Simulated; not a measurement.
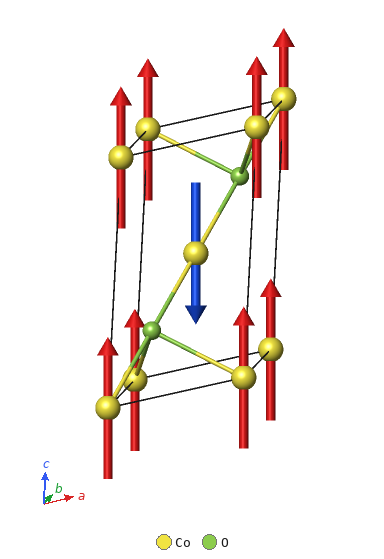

An orthographic ball-and-stick view of the structure, slightly off an axis. The wireframe shows the cell (the run's own, in a reduced setting). Arrows are the site magnetic moments above 0.25 μB (those induced on non-metal atoms are left out); longer means larger, and red and blue are up and down (without spin-orbit coupling the axis itself is arbitrary).

This is the state reached for CoO. Setup: unnamed code, DFT PBE+U, scalar-relativistic, plane waves, PAW; 420 eV cutoff, k-points about 0.21 Å⁻¹ apart, Gaussian smearing of 0.05 eV, U_eff = 1.30 eV on Co d, collinear spins.

Q: Read the magnetic state from the picture.

A: Antiferromagnetic (within this cell). Site moments: 1 Co +2.4 μB and 1 Co −2.4 μB. The net spin moment of the whole cell is 0.0 μB.

The cell started as a structure as deposited in the Crystallography Open Database. Earlier steps of the study may have refined or changed the cell and positions. It went into a calculation with the program.

Timing: the run behind this (4 atoms in its input, 3 SCF iterations) took 16 s of wall time on 4 threads of Arm Neoverse V1, with a peak memory of 1.1 GiB. The host was shared, so the time is rough. The program was a development build.
